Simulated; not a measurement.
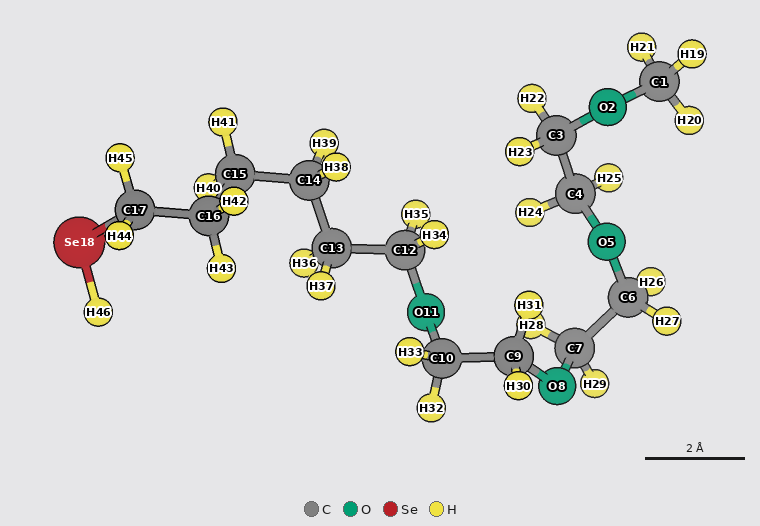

**Figure 1.** The structure (ball-and-stick view, seen at a tilt; atoms are numbered from 1 in the order of the input). Bond lengths as drawn: C–C 1.53 Å, C–H 1.11 to 1.12 Å, C–O 1.41 to 1.43 Å, C–Se 1.98 Å and H–Se 1.49 Å.

# C13H28O4Se: single-point calculation

System: C13H28O4Se, SMILES COCCOCCOCCOCCCCCC[SeH].
Method: RKS r2SCANh-D4/def2-TZVP.

The geometry comes from this level: PBE-D4/def2-SVP.

**Input**
```yaml
crystal:
  periodic: [false, false, false]
  atoms:
    - {symbol: C, position_ang: [5.012843, 2.181065, -1.384231]}
    - {symbol: O, position_ang: [3.790871, 2.275082, -0.694184]}
    - {symbol: C, position_ang: [2.826699, 1.318962, -1.067836]}
    - {symbol: C, position_ang: [3.221711, -0.137760, -0.847822]}
    - {symbol: O, position_ang: [3.598695, -0.324090, 0.498968]}
    - {symbol: C, position_ang: [4.023812, -1.646890, 0.798457]}
    - {symbol: C, position_ang: [2.890170, -2.643330, 1.044160]}
    - {symbol: O, position_ang: [2.257538, -2.478377, 2.305244]}
    - {symbol: C, position_ang: [1.297811, -1.435728, 2.404544]}
    - {symbol: C, position_ang: [-0.064873, -1.799708, 1.815293]}
    - {symbol: O, position_ang: [-0.098731, -1.782658, 0.390709]}
    - {symbol: C, position_ang: [-0.457194, -0.531075, -0.174795]}
    - {symbol: C, position_ang: [-1.970349, -0.324844, -0.263903]}
    - {symbol: C, position_ang: [-2.344914, 1.009482, -0.917539]}
    - {symbol: C, position_ang: [-3.849656, 1.214144, -1.135079]}
    - {symbol: C, position_ang: [-4.670457, 1.332822, 0.152177]}
    - {symbol: C, position_ang: [-6.168899, 1.529759, -0.070365]}
    - {symbol: Se, position_ang: [-7.101188, 0.014161, -0.947817]}
    - {symbol: H, position_ang: [5.610243, 3.075708, -1.118825]}
    - {symbol: H, position_ang: [5.604060, 1.278001, -1.100052]}
    - {symbol: H, position_ang: [4.875212, 2.168390, -2.494904]}
    - {symbol: H, position_ang: [2.539122, 1.427043, -2.147198]}
    - {symbol: H, position_ang: [1.927714, 1.548293, -0.458723]}
    - {symbol: H, position_ang: [2.352909, -0.777061, -1.141781]}
    - {symbol: H, position_ang: [4.065037, -0.427916, -1.525319]}
    - {symbol: H, position_ang: [4.681895, -2.034853, -0.020107]}
    - {symbol: H, position_ang: [4.635433, -1.577406, 1.722664]}
    - {symbol: H, position_ang: [2.149427, -2.618624, 0.213601]}
    - {symbol: H, position_ang: [3.332984, -3.662688, 1.061657]}
    - {symbol: H, position_ang: [1.164048, -1.258437, 3.493775]}
    - {symbol: H, position_ang: [1.678186, -0.488961, 1.957464]}
    - {symbol: H, position_ang: [-0.319968, -2.833983, 2.131374]}
    - {symbol: H, position_ang: [-0.842717, -1.121503, 2.242407]}
    - {symbol: H, position_ang: [0.013631, 0.314690, 0.384557]}
    - {symbol: H, position_ang: [-0.020894, -0.511752, -1.197448]}
    - {symbol: H, position_ang: [-2.404933, -1.169907, -0.840670]}
    - {symbol: H, position_ang: [-2.406903, -0.390242, 0.756422]}
    - {symbol: H, position_ang: [-1.938355, 1.848438, -0.307168]}
    - {symbol: H, position_ang: [-1.831501, 1.081970, -1.902021]}
    - {symbol: H, position_ang: [-4.256367, 0.374753, -1.741407]}
    - {symbol: H, position_ang: [-4.007205, 2.133146, -1.742156]}
    - {symbol: H, position_ang: [-4.298842, 2.199632, 0.746871]}
    - {symbol: H, position_ang: [-4.514973, 0.438329, 0.794015]}
    - {symbol: H, position_ang: [-6.700345, 1.740197, 0.877468]}
    - {symbol: H, position_ang: [-6.365146, 2.383130, -0.752684]}
    - {symbol: H, position_ang: [-6.915654, -0.909375, 0.202177]}
basis:
  gaussian: {orbitals: def2-TZVP, fitting: {mean_field: def2-universal-jkfit}, initial_orbitals: start.molden}
hamiltonian: {xc: {name: r2SCANh}, dispersion: d4}
scf: {omitted_lower_state_checks: [starts]}
output: {orbitals: {seedname: orbitals}}
```

Run on 2 CPU threads, shared host.

Launch command:
```bash
dft run in.yaml --threads 2 --pin off --events-out ev --progress --plain --max-ram 22528MiB --backend cuda --devices 0, --max-vram 18GiB
```

**What the program printed**
```
Functional definition: r2SCANh
  name "r2SCANh"
  cite "Bursch, Neugebauer, Ehlert & Grimme, J. Chem. Phys. 156, 134105 (2022) doi:10.1063/5.0086040"
  cite "Furness, Kaplan, Ning, Perdew & Sun, J. Phys. Chem. Lett. 11, 8208 (2020) doi:10.1021/acs.jpclett.0c02405"
  cite "Furness, Kaplan, Ning, Perdew & Sun, J. Phys. Chem. Lett. 11, 9248 (2020) doi:10.1021/acs.jpclett.0c03077"
  parent r2scan
  parameter a = 0.1
  parameter k0 = 0.174
  parameter k1 = 0.065
  parameter a1 = 4.9479
  exchange = (1 - a)*r2scan_x(k0 = k0, k1 = k1, a1 = a1) + a*exact_x
  correlation = r2scan_c
these checks for a lower state are left out or cut short: starts
2053 factors; integrals over basis functions are off by at most 8.7e-1 eV
mean field evaluation 1: about -87468.4223 eV, gradient 9.4e0 eV
mean field evaluation 2: about -87468.5112 eV, gradient 9.9e-2 eV
mean field evaluation 4: about -87468.5324 eV, gradient 1.8e-4 eV
mean field -87468.53235168 eV, -3214.4092756236 hartree, gradient 1.2e-5 eV, S^2 0.000000; 0 other end points of the search recorded, 0 dependent functions left out
reference -87468.53237521 eV, -3214.4092764882 hartree; 86, 86 occupied and 657, 657 virtual orbitals, 2053 factors
Total energy: -87468.91884963 eV, -3214.4234791614 hartree
Checks for a lower state left out: starts
```

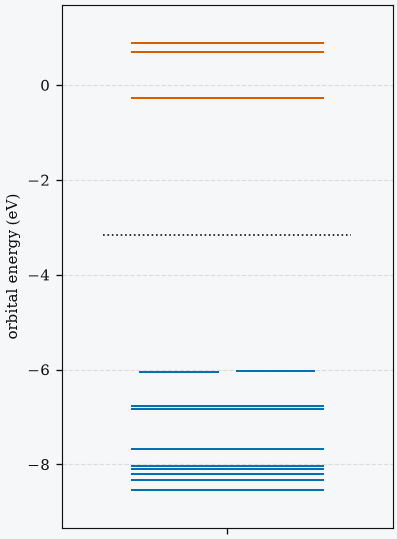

**Figure 2.** Orbital energies near the frontier; the dotted line parts filled from empty levels, and levels within 0.02 eV of each other stand side by side. Highest filled −6.04 eV, lowest empty −0.27 eV, 5.77 eV apart.

**Key numbers**

```json
{"quantity": "outcome", "value": "converged"}
{"quantity": "total energy", "value": "−87468.9188 eV"}
{"quantity": "mean-field energy", "value": "−87468.5324 eV"}
{"quantity": "dispersion energy", "value": "−0.3865 eV"}
{"quantity": "SCF solution under orbital rotations", "value": "stable"}
{"quantity": "HOMO", "value": "−6.04 eV"}
{"quantity": "LUMO", "value": "−0.27 eV"}
{"quantity": "wall time", "value": "6.5 s (CPU time 7.7 s)"}
{"quantity": "peak memory", "value": "1.1 GiB"}
```

Hardware used: one NVIDIA H100 GPU, with 2 threads of AMD EPYC 7R13. The machine and GPU were shared, and the program was a development build.
